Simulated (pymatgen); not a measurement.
# PbF₂: X-ray powder diffraction

PbF₂ in the orthorhombic space group Pnma, with a = 6.427 Å, b = 3.891 Å and c = 7.636 Å. The X-ray powder pattern was calculated from the crystal structure from 5° to 60° for Cu Kα₁ radiation (1.5406 Å) (kinematic theory, neutral, spherical atoms, B factors of 0.3 to 0.8 Å²). Lines under 1 % of the strongest are left out.

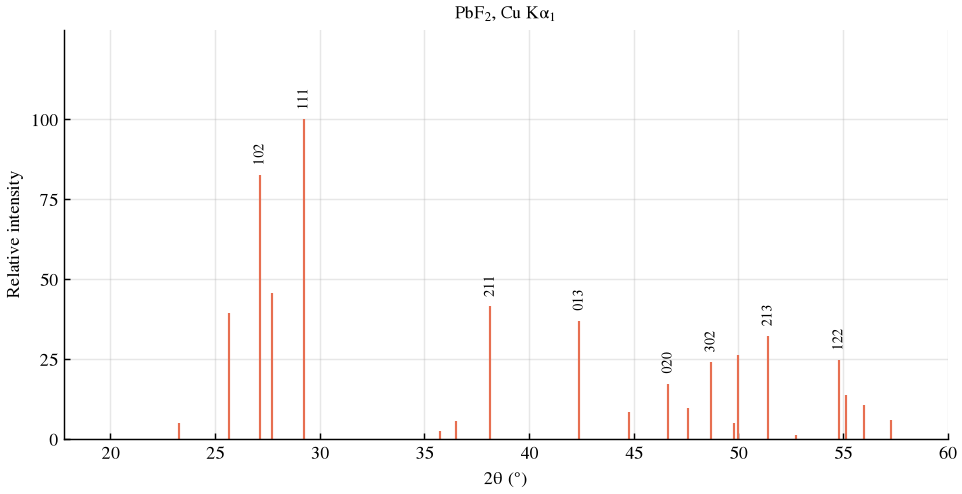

The highest line, (111), stands at 2θ = 29.25° (d = 3.051 Å). The next strongest, (102) at 27.14°, reaches 83 % of it. The first line, (002) at 23.28°, comes from the widest-spaced planes that reflect noticeably, 3.818 Å apart.

The nine strongest lines:

| 2θ (°) | d (Å) | hkl | planes | relative intensity |
| --- | --- | --- | --- | --- |
| 25.68 | 3.467 | 011 | 4 | 39 |
| 27.14 | 3.282 | 102 | 4 | 83 |
| 27.74 | 3.213 | 200 | 2 | 46 |
| 29.25 | 3.051 | 111 | 8 | 100 |
| 38.15 | 2.357 | 211 | 8 | 41 |
| 42.40 | 2.130 | 013 | 4 | 37 |
| 50.01 | 1.822 | 311 | 8 | 26 |
| 51.43 | 1.775 | 213 | 8 | 32 |
| 54.81 | 1.674 | 122 | 8 | 25 |

The run (pymatgen, X-ray powder pattern, PbF2) took 2.6 s on 1 thread of Arm Neoverse N1, shared host.
